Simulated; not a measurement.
# Structure of Sr

Sr, cubic, space group Im3̄m (No. 229); a = 4.674 Å. This is the relaxed structure, by PBEsol.

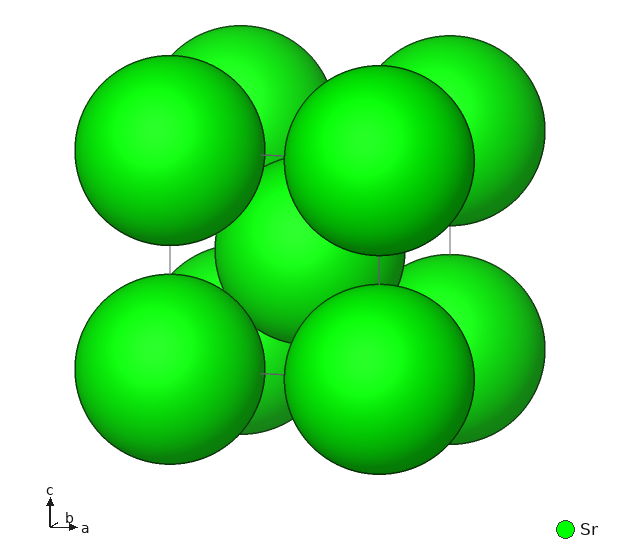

Balls are drawn so that nearest neighbours touch.

Each Sr has eight Sr neighbours, 4.05 Å away, at the corners of a regular cube. Six more follow at 4.67 Å.

The conventional cell holds 2 formula units in 102.1 Å³, which makes a density of 2.85 g/cm³. This is not the usual form of Sr, which has the space group Fm3̄m.

Measured cost: 1.3 s on 4 threads of AMD EPYC 9R45 (Zen 5), shared host (cell relaxation, PBEsol, Sr, 1 atom, k-mesh 12×12×12, cutoff 420 eV).
